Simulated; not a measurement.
# SiH₄ (singlet): the correlation ladder at distance H1–H2 along a hydrogen transfer = 0.887 Å, 6-31G

Aim: climb from Hartree-Fock through coupled cluster and multireference methods for SiH₄ (singlet) at one geometry and basis, and see what each rung misses.

Computed with an electronic-structure code, Gaussian basis. Level: 6-31G, core rule «outside noble gas», up to 5 orbitals frozen.

The runs, in order: UHF; CCSD(T) on RHF; CCSD(T) on UHF; BCCD(T) on RHF; CISD; CCSDT(Q) on RHF; CCSDT(Q) on UHF; CISDTQ; CCSDTQ on RHF; CCSDTQ on UHF; CASSCF and MRCISD+Q, 2 electrons in 2 orbitals; CASSCF and NEVPT2, 2 electrons in 2 orbitals; CASSCF and MRCISD+Q, 8 electrons in 8 orbitals; CASSCF and NEVPT4(SD), 8 electrons in 8 orbitals; CASSCF and NEVPT2, 8 electrons in 8 orbitals; Full CI.

11 further runs of the same task are left out: 1 that didn't finish, 10 set aside as unsound or not needed.

## 1. The system

The geometry derives from fragments relaxed apart (PBE0/def2-TZVP) and kept rigid, so it is no stationary point. A hydrogen atom is moved between rigid fragments.

5 atoms, charge 0, spin multiplicity 1.

Atoms are counted from 1 here; the program's logs count them from 0.

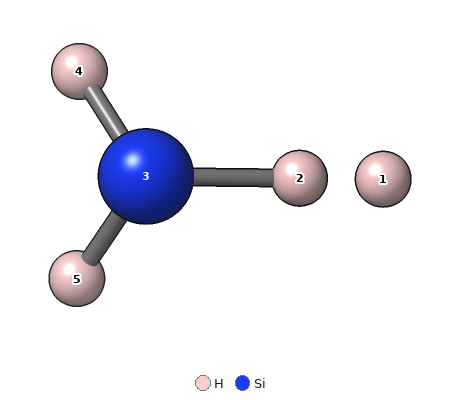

The geometry (hydrogen pink, silicon blue); atoms are numbered from 1 in the order of the file.

In the tables R marks a restricted determinant and U an unrestricted one; 'valence' is the active space of 8 electrons in 8 orbitals; 'pair' is the active space of 2 electrons in 2 orbitals; energies count from the table's Hartree-Fock row.

## 2. UHF

in.yaml

```yaml
crystal:
  periodic: [false, false, false]
  atoms:
    - {symbol: H, position_ang: [-2.424341, 0.054876, 0.000000]}
    - {symbol: H, position_ang: [-1.537341, 0.054876, 0.000000]}
    - {symbol: Si, position_ang: [0.091659, 0.054876, 0.000000]}
    - {symbol: H, position_ang: [0.703839, -0.819409, 1.090012]}
    - {symbol: H, position_ang: [0.703839, -0.819409, -1.090012]}
basis:
  gaussian: {orbitals: 6-31G}
magnetization: {spin_polarized: true, initial_magnetization: 0}
hamiltonian: {xc: hf}
output: {orbitals: {seedname: orbitals}}
```

The run is started by

```
dft run in.yaml --threads 1 --pin off --events-out ev --progress --plain --max-ram 2393MiB
```

The program printed:

```text
Functional definition: HF
  name "HF"
  cite "Fock, Z. Phys. 61, 126 (1930) doi:10.1007/BF01340294"
  parent pbe
  exchange = exact_x
  correlation = 0
268 factors; integrals over basis functions are off by at most 7.1e-4 eV
mean field evaluation 1: about -7919.2262 eV, gradient 5.9e0 eV
mean field evaluation 2: about -7919.2270 eV, gradient 5.9e0 eV
mean field evaluation 4: about -7919.6418 eV, gradient 2.9e-1 eV
mean field evaluation 8: about -7919.6434 eV, gradient 4.3e-6 eV
mean field evaluation 16: about -7919.8666 eV, gradient 3.3e-4 eV
mean field -7919.86656467 eV, -291.0497279734 hartree, gradient 1.9e-5 eV, S^2 0.579712; 2 other end points of the search recorded, 0 dependent functions left out
reference -7919.86656467 eV, -291.0497279734 hartree; 9, 9 occupied and 12, 12 virtual orbitals, 268 factors
Total energy: -7919.86656467 eV, -291.0497279734 hartree
```

Wall time 0.74 s (1 thread of Arm Neoverse V1, shared host).

From the report: ⟨S²⟩ of the determinant 0.580 (pure singlet: 0.00). The determinant is far from a pure spin state, so its energy mixes those of several spin states (harmless only where they are near-degenerate, as at dissociation).

The unrestricted solution breaks the spin symmetry, so the restricted determinant is unstable here.

## 3. CCSD(T) on RHF

in.yaml: that of step 2 with these lines changed.

```diff
@@ -10,4 +10,3 @@
   gaussian: {orbitals: 6-31G}
-magnetization: {spin_polarized: true, initial_magnetization: 0}
-hamiltonian: {xc: hf}
-output: {orbitals: {seedname: orbitals}}
+magnetization: {spin_polarized: false}
+correlation: {method: ccsd_t, electrons: outside_noble_gas}
```

Same command.

The program printed, shortened:

```text
Functional definition: HF
  name "HF"
  cite "Fock, Z. Phys. 61, 126 (1930) doi:10.1007/BF01340294"
  parent pbe
[...]
268 factors; integrals over basis functions are off by at most 7.1e-4 eV
[...]
mean field -7919.64340774 eV, -291.0415271073 hartree, gradient 1.1e-6 eV, S^2 0.000000; 0 other end points of the search recorded, 0 dependent functions left out; unrestricted orbitals would lower it
5 core orbitals not correlated: weight in the atoms' cores, before any rotation towards them, 1.000 or more for the frozen orbitals, at most 0.000 for the correlated occupied ones
reference -7919.64340774 eV, -291.0415271073 hartree; 4, 4 occupied and 12, 12 virtual orbitals, 268 factors
second order -1.88984209 eV of doubles, -0.00000000 eV of singles
cycle   1  -2.38197974 eV  change   -4.9e-1 eV  update   7.1e-2
[...]
cycle  11  -2.71636080 eV  change   -1.2e-6 eV  update   5.3e-6
perturbative correction -0.03945576 eV, -0.0014499723 hartree
Total energy: -7922.39922430 eV, -291.1428014979 hartree
```

Run time: 0.27 s. Hardware: 1 thread of Arm Neoverse V1, shared host.

From the report: correlation -2.7558 eV; T1 0.018; largest double amplitude 0.17.

## 4. CCSD(T) on UHF

in.yaml: that of step 3 with these lines changed.

```diff
@@ -10,3 +10,3 @@
   gaussian: {orbitals: 6-31G}
-magnetization: {spin_polarized: false}
+magnetization: {spin_polarized: true, initial_magnetization: 0}
 correlation: {method: ccsd_t, electrons: outside_noble_gas}
```

Same command.

The program printed, shortened:

```text
Functional definition: HF
  name "HF"
  cite "Fock, Z. Phys. 61, 126 (1930) doi:10.1007/BF01340294"
  parent pbe
[...]
268 factors; integrals over basis functions are off by at most 7.1e-4 eV
[...]
mean field -7919.86656467 eV, -291.0497279734 hartree, gradient 2.4e-6 eV, S^2 0.579712; 4 other end points of the search recorded, 0 dependent functions left out
determinant -7919.86656467 eV, -291.0497279734 hartree, with singles and doubles -7922.27104583 eV, -291.1380910259 hartree
determinant -7918.17798520 eV, -290.9876738222 hartree, with singles and doubles -7920.95666252 eV, -291.0897883303 hartree
determinant -7919.64340774 eV, -291.0415271073 hartree, with singles and doubles -7922.36008107 eV, -291.1413630109 hartree
5 core orbitals not correlated: weight in the atoms' cores, before any rotation towards them, 1.000 or more for the frozen orbitals, at most 0.000 for the correlated occupied ones
reference -7919.86656467 eV, -291.0497279734 hartree; 4, 4 occupied and 12, 12 virtual orbitals, 268 factors
second order -1.59780056 eV of doubles, -0.00000000 eV of singles
cycle   1  -2.40566714 eV  change   -1.2e-3 eV  update   9.7e-3
[...]
cycle  12  -2.45669635 eV  change    2.1e-6 eV  update   4.6e-6
perturbative correction -0.05723524 eV, -0.0021033562 hartree
Total energy: -7922.38049627 eV, -291.1421132554 hartree
```

Wall time 0.73 s (1 thread of Arm Neoverse V1, shared host).

From the report: ⟨S²⟩ of the determinant 0.580 (pure singlet: 0.00); correlation -2.5139 eV; T1 0.096; largest double amplitude 0.18. The determinant is far from a pure spin state, so its energy mixes those of several spin states (harmless only where they are near-degenerate, as at dissociation).

## 5. BCCD(T) on RHF

in.yaml: that of step 4 with these lines changed.

```diff
@@ -10,3 +10,3 @@
   gaussian: {orbitals: 6-31G}
-magnetization: {spin_polarized: true, initial_magnetization: 0}
-correlation: {method: ccsd_t, electrons: outside_noble_gas}
+magnetization: {spin_polarized: false}
+correlation: {method: bccd_t, electrons: outside_noble_gas}
```

Launched as before.

The program printed, shortened:

```text
Functional definition: HF
  name "HF"
  cite "Fock, Z. Phys. 61, 126 (1930) doi:10.1007/BF01340294"
  parent pbe
[...]
268 factors; integrals over basis functions are off by at most 7.1e-4 eV
[...]
mean field -7919.64340774 eV, -291.0415271073 hartree, gradient 1.1e-6 eV, S^2 0.000000; 0 other end points of the search recorded, 0 dependent functions left out; unrestricted orbitals would lower it
5 core orbitals not correlated: weight in the atoms' cores, before any rotation towards them, 1.000 or more for the frozen orbitals, at most 0.000 for the correlated occupied ones
reference -7919.64340774 eV, -291.0415271073 hartree; 4, 4 occupied and 12, 12 virtual orbitals, 268 factors
second order -1.88984209 eV of doubles, -0.00000000 eV of singles
cycle   1  -2.39023399 eV  change   -5.0e-1 eV  update   7.1e-2
[...]
cycle  11  -2.71406139 eV  change    3.8e-6 eV  update   5.2e-6
perturbative correction -0.04155604 eV, -0.0015271562 hartree
Total energy: -7922.39902517 eV, -291.1427941799 hartree
```

It took 0.33 s on 1 thread of Arm Neoverse V1, shared host.

From the report: correlation -2.7556 eV; largest double amplitude 0.17.

## 6. CISD

in.yaml: that of step 5 with these lines changed.

```diff
@@ -10,3 +10,2 @@
   gaussian: {orbitals: 6-31G}
-magnetization: {spin_polarized: false}
-correlation: {method: bccd_t, electrons: outside_noble_gas}
+correlation: {active_space: {ras: {orbitals: [4, 0, 12], electrons: 8, max_holes: 2, max_particles: 2}, fixed_orbitals: true}}
```

Same command.

The program printed:

```text
Functional definition: HF
  name "HF"
  cite "Fock, Z. Phys. 61, 126 (1930) doi:10.1007/BF01340294"
  parent pbe
  exchange = exact_x
  correlation = 0
268 factors; integrals over basis functions are off by at most 7.1e-4 eV
mean field evaluation 1: about -7919.2262 eV, gradient 8.3e0 eV
mean field evaluation 2: about -7919.2270 eV, gradient 8.3e0 eV
mean field evaluation 4: about -7919.6419 eV, gradient 4.1e-1 eV
mean field evaluation 8: about -7919.6434 eV, gradient 1.1e-6 eV
mean field -7919.64340774 eV, -291.0415271073 hartree, gradient 1.1e-6 eV, S^2 0.000000; 0 other end points of the search recorded, 0 dependent functions left out
reference -7919.64340774 eV, -291.0415271073 hartree; 9, 9 occupied and 12, 12 virtual orbitals, 268 factors
state -7922.20735051 eV, -291.1357502664 hartree
Total energy: -7922.20735051 eV, -291.1357502664 hartree
```

Run time: 0.36 s. Hardware: 1 thread of Arm Neoverse V1, shared host.

From the report: 1,681 determinants.

## 7. CCSDT(Q) on RHF

in.yaml: that of step 6 with these lines changed.

```diff
@@ -10,2 +10,3 @@
   gaussian: {orbitals: 6-31G}
-correlation: {active_space: {ras: {orbitals: [4, 0, 12], electrons: 8, max_holes: 2, max_particles: 2}, fixed_orbitals: true}}
+magnetization: {spin_polarized: false}
+correlation: {method: ccsdt_q, electrons: outside_noble_gas}
```

The command is unchanged.

The program printed, shortened:

```text
Functional definition: HF
  name "HF"
  cite "Fock, Z. Phys. 61, 126 (1930) doi:10.1007/BF01340294"
  parent pbe
[...]
451 factors; integrals over basis functions are off by at most 7.7e-8 eV
[...]
mean field -7919.64345479 eV, -291.0415288363 hartree, gradient 1.6e-6 eV, S^2 0.000000; 0 other end points of the search recorded, 0 dependent functions left out; unrestricted orbitals would lower it
5 core orbitals not correlated: weight in the atoms' cores, before any rotation towards them, 1.000 or more for the frozen orbitals, at most 0.000 for the correlated occupied ones
reference -7919.64345479 eV, -291.0415288363 hartree; 4, 4 occupied and 12, 12 virtual orbitals, 451 factors
second order -1.88988425 eV of doubles, -0.00000000 eV of singles
cycle   1  -2.38199696 eV  change   -4.9e-1 eV  update   7.3e-2
[...]
cycle  16  -2.77003817 eV  change   -5.9e-7 eV  update   1.8e-7
perturbative correction -0.00223180 eV, -0.0000820173 hartree
Total energy: -7922.41572476 eV, -291.1434078788 hartree
```

Run time: 0.69 s. Hardware: 1 thread of Arm Neoverse V1, shared host.

From the report: correlation -2.7723 eV; T1 0.019; largest double amplitude 0.19.

## 8. CCSDT(Q) on UHF

in.yaml: that of step 7 with these lines changed.

```diff
@@ -10,3 +10,3 @@
   gaussian: {orbitals: 6-31G}
-magnetization: {spin_polarized: false}
+magnetization: {spin_polarized: true, initial_magnetization: 0}
 correlation: {method: ccsdt_q, electrons: outside_noble_gas}
```

Same command.

The program printed, shortened:

```text
Functional definition: HF
  name "HF"
  cite "Fock, Z. Phys. 61, 126 (1930) doi:10.1007/BF01340294"
  parent pbe
[...]
451 factors; integrals over basis functions are off by at most 7.7e-8 eV
[...]
mean field -7919.86662114 eV, -291.0497300487 hartree, gradient 2.6e-6 eV, S^2 0.579720; 4 other end points of the search recorded, 0 dependent functions left out
determinant -7919.86662114 eV, -291.0497300487 hartree, with singles and doubles -7922.27109329 eV, -291.1380927703 hartree
determinant -7918.17805234 eV, -290.9876762897 hartree, with singles and doubles -7920.95673646 eV, -291.0897910476 hartree
determinant -7919.64345479 eV, -291.0415288363 hartree, with singles and doubles -7922.36013266 eV, -291.1413649066 hartree
5 core orbitals not correlated: weight in the atoms' cores, before any rotation towards them, 1.000 or more for the frozen orbitals, at most 0.000 for the correlated occupied ones
reference -7919.86662114 eV, -291.0497300487 hartree; 4, 4 occupied and 12, 12 virtual orbitals, 451 factors
second order -1.59782840 eV of doubles, -0.00000000 eV of singles
cycle   1  -2.02869984 eV  change   -4.3e-1 eV  update   6.4e-2
[...]
cycle  23  -2.54529173 eV  change    6.5e-7 eV  update   1.8e-7
perturbative correction -0.00352368 eV, -0.0001294927 hartree
Total energy: -7922.41543655 eV, -291.1433972870 hartree
```

It took 3.3 s on 1 thread of Arm Neoverse V1, shared host.

From the report: ⟨S²⟩ of the determinant 0.580 (pure singlet: 0.00); correlation -2.5488 eV; T1 0.119; largest double amplitude 0.23. The determinant is far from a pure spin state, so its energy mixes those of several spin states (harmless only where they are near-degenerate, as at dissociation).

## 9. CISDTQ

in.yaml: that of step 8 with these lines changed.

```diff
@@ -10,3 +10,2 @@
   gaussian: {orbitals: 6-31G}
-magnetization: {spin_polarized: true, initial_magnetization: 0}
-correlation: {method: ccsdt_q, electrons: outside_noble_gas}
+correlation: {active_space: {ras: {orbitals: [4, 0, 12], electrons: 8, max_holes: 4, max_particles: 4}, fixed_orbitals: true}}
```

Launched as before.

The program printed:

```text
Functional definition: HF
  name "HF"
  cite "Fock, Z. Phys. 61, 126 (1930) doi:10.1007/BF01340294"
  parent pbe
  exchange = exact_x
  correlation = 0
268 factors; integrals over basis functions are off by at most 7.1e-4 eV
mean field evaluation 1: about -7919.2262 eV, gradient 8.3e0 eV
mean field evaluation 2: about -7919.2270 eV, gradient 8.3e0 eV
mean field evaluation 4: about -7919.6419 eV, gradient 4.1e-1 eV
mean field evaluation 8: about -7919.6434 eV, gradient 1.1e-6 eV
mean field -7919.64340774 eV, -291.0415271073 hartree, gradient 1.1e-6 eV, S^2 0.000000; 0 other end points of the search recorded, 0 dependent functions left out
reference -7919.64340774 eV, -291.0415271073 hartree; 9, 9 occupied and 12, 12 virtual orbitals, 268 factors
state -7922.41079455 eV, -291.1432266968 hartree
Total energy: -7922.41079455 eV, -291.1432266968 hartree
```

Wall time 0.85 s (1 thread of Arm Neoverse V1, shared host).

From the report: 142,687 determinants.

## 10. CCSDTQ on RHF

in.yaml: that of step 9 with these lines changed.

```diff
@@ -10,2 +10,3 @@
   gaussian: {orbitals: 6-31G}
-correlation: {active_space: {ras: {orbitals: [4, 0, 12], electrons: 8, max_holes: 4, max_particles: 4}, fixed_orbitals: true}}
+magnetization: {spin_polarized: false}
+correlation: {method: ccsdtq, electrons: outside_noble_gas}
```

The command is unchanged.

The program printed, shortened:

```text
Functional definition: HF
  name "HF"
  cite "Fock, Z. Phys. 61, 126 (1930) doi:10.1007/BF01340294"
  parent pbe
[...]
451 factors; integrals over basis functions are off by at most 7.7e-8 eV
[...]
mean field -7919.64345479 eV, -291.0415288363 hartree, gradient 1.6e-6 eV, S^2 0.000000; 0 other end points of the search recorded, 0 dependent functions left out; unrestricted orbitals would lower it
5 core orbitals not correlated: weight in the atoms' cores, before any rotation towards them, 1.000 or more for the frozen orbitals, at most 0.000 for the correlated occupied ones
reference -7919.64345479 eV, -291.0415288363 hartree; 4, 4 occupied and 12, 12 virtual orbitals, 451 factors
second order -1.88988425 eV of doubles, -0.00000000 eV of singles
cycle   1  -2.38199705 eV  change   -4.9e-1 eV  update   7.3e-2
[...]
cycle  15  -2.77309773 eV  change    1.5e-7 eV  update   9.0e-7
Total energy: -7922.41655252 eV, -291.1434382982 hartree
```

Run time: 3.4 s. Hardware: 1 thread of Arm Neoverse V1, shared host.

From the report: correlation -2.7731 eV; T1 0.019; largest double amplitude 0.19.

## 11. CCSDTQ on UHF

in.yaml: that of step 10 with these lines changed.

```diff
@@ -10,3 +10,3 @@
   gaussian: {orbitals: 6-31G}
-magnetization: {spin_polarized: false}
+magnetization: {spin_polarized: true, initial_magnetization: 0}
 correlation: {method: ccsdtq, electrons: outside_noble_gas}
```

Same command.

The program printed, shortened:

```text
Functional definition: HF
  name "HF"
  cite "Fock, Z. Phys. 61, 126 (1930) doi:10.1007/BF01340294"
  parent pbe
[...]
451 factors; integrals over basis functions are off by at most 7.7e-8 eV
[...]
mean field -7919.86662114 eV, -291.0497300487 hartree, gradient 2.6e-6 eV, S^2 0.579720; 4 other end points of the search recorded, 0 dependent functions left out
determinant -7919.86662114 eV, -291.0497300487 hartree, with singles and doubles -7922.27109329 eV, -291.1380927703 hartree
determinant -7918.17805234 eV, -290.9876762897 hartree, with singles and doubles -7920.95673646 eV, -291.0897910476 hartree
determinant -7919.64345479 eV, -291.0415288363 hartree, with singles and doubles -7922.36013266 eV, -291.1413649066 hartree
5 core orbitals not correlated: weight in the atoms' cores, before any rotation towards them, 1.000 or more for the frozen orbitals, at most 0.000 for the correlated occupied ones
reference -7919.86662114 eV, -291.0497300487 hartree; 4, 4 occupied and 12, 12 virtual orbitals, 451 factors
second order -1.59782840 eV of doubles, -0.00000000 eV of singles
cycle   1  -2.02869984 eV  change   -4.3e-1 eV  update   6.4e-2
[...]
cycle  27  -2.54969665 eV  change   -7.9e-8 eV  update   5.5e-7
Total energy: -7922.41631779 eV, -291.1434296722 hartree
```

Wall time 29 s (1 thread of Arm Neoverse V1, shared host).

From the report: ⟨S²⟩ of the determinant 0.580 (pure singlet: 0.00); correlation -2.5497 eV; T1 0.120; largest double amplitude 0.23. The determinant is far from a pure spin state, so its energy mixes those of several spin states (harmless only where they are near-degenerate, as at dissociation).

## 12. CASSCF and MRCISD+Q, 2 electrons in 2 orbitals

in.yaml: that of step 11 with these lines changed.

```diff
@@ -10,3 +10,2 @@
   gaussian: {orbitals: 6-31G}
-magnetization: {spin_polarized: true, initial_magnetization: 0}
-correlation: {method: ccsdtq, electrons: outside_noble_gas}
+correlation: {method: fic_mrcisd_q, electrons: outside_noble_gas, active_space: {window: {electrons: 2, orbitals: 2}}}
```

The command is unchanged.

The program printed, shortened:

```text
Functional definition: HF
  name "HF"
  cite "Fock, Z. Phys. 61, 126 (1930) doi:10.1007/BF01340294"
  parent pbe
[...]
268 factors; integrals over basis functions are off by at most 7.1e-4 eV
[...]
mean field -7919.64340774 eV, -291.0415271073 hartree, gradient 1.1e-6 eV, S^2 0.000000; 0 other end points of the search recorded, 0 dependent functions left out; unrestricted orbitals would lower it
reference -7919.64340774 eV, -291.0415271073 hartree; 9, 9 occupied and 12, 12 virtual orbitals, 268 factors
state -7920.23234052 eV, -291.0631699879 hartree
contracted CI cycle   1: correlation 0.00000000 eV, 0.0000000000 hartree, residual 9.23e0 eV
contracted CI cycle   2: correlation -1.86708866 eV, -0.0686142426 hartree, residual 2.38e0 eV
contracted CI cycle   3: correlation -2.00417349 eV, -0.0736520172 hartree, residual 1.04e0 eV
contracted CI cycle   4: correlation -2.03383857 eV, -0.0747421887 hartree, residual 5.50e-1 eV
contracted CI cycle   5: correlation -2.04200564 eV, -0.0750423230 hartree, residual 2.97e-1 eV
contracted CI cycle   6: correlation -2.04494641 eV, -0.0751503945 hartree, residual 1.52e-1 eV
contracted CI cycle   7: correlation -2.04563943 eV, -0.0751758623 hartree, residual 8.47e-2 eV
contracted CI cycle   8: correlation -2.04585785 eV, -0.0751838893 hartree, residual 4.20e-2 eV
contracted CI cycle   9: correlation -2.04590221 eV, -0.0751855195 hartree, residual 1.83e-2 eV
contracted CI cycle  10: correlation -2.04590981 eV, -0.0751857989 hartree, residual 6.81e-3 eV
contracted CI cycle  11: correlation -2.04591082 eV, -0.0751858358 hartree, residual 2.34e-3 eV
contracted CI cycle  12: correlation -2.04591095 eV, -0.0751858406 hartree, residual 9.53e-4 eV
state -7920.23234052 eV, -291.0631699879 hartree; corrected -7922.41518113 eV, -291.1433879006 hartree
Total energy: -7922.41518113 eV, -291.1433879006 hartree
```

Run time: 0.42 s. Hardware: 1 thread of Arm Neoverse V1, shared host.

From the report: 4 determinants; active occupations 1.95, 0.05.

## 13. CASSCF and NEVPT2, 2 electrons in 2 orbitals

in.yaml: that of step 12 with these lines changed.

```diff
@@ -10,2 +10,2 @@
   gaussian: {orbitals: 6-31G}
-correlation: {method: fic_mrcisd_q, electrons: outside_noble_gas, active_space: {window: {electrons: 2, orbitals: 2}}}
+correlation: {method: sc_nevpt2, electrons: outside_noble_gas, active_space: {window: {electrons: 2, orbitals: 2}}}
```

Launched as before.

The program printed:

```text
Functional definition: HF
  name "HF"
  cite "Fock, Z. Phys. 61, 126 (1930) doi:10.1007/BF01340294"
  parent pbe
  exchange = exact_x
  correlation = 0
268 factors; integrals over basis functions are off by at most 7.1e-4 eV
mean field evaluation 1: about -7919.2262 eV, gradient 8.3e0 eV
mean field evaluation 2: about -7919.2270 eV, gradient 8.3e0 eV
mean field evaluation 4: about -7919.6419 eV, gradient 4.1e-1 eV
mean field evaluation 8: about -7919.6434 eV, gradient 1.1e-6 eV
mean field -7919.64340774 eV, -291.0415271073 hartree, gradient 1.1e-6 eV, S^2 0.000000; 0 other end points of the search recorded, 0 dependent functions left out; unrestricted orbitals would lower it
reference -7919.64340774 eV, -291.0415271073 hartree; 9, 9 occupied and 12, 12 virtual orbitals, 268 factors
state -7920.23234052 eV, -291.0631699879 hartree
state -7920.23234052 eV, -291.0631699879 hartree; corrected -7921.72304860 eV, -291.1179524993 hartree
Total energy: -7921.72304860 eV, -291.1179524993 hartree
```

Wall time 0.27 s (1 thread of Arm Neoverse V1, shared host).

From the report: 4 determinants; active occupations 1.95, 0.05.

(Continued in part 2 of 2.)
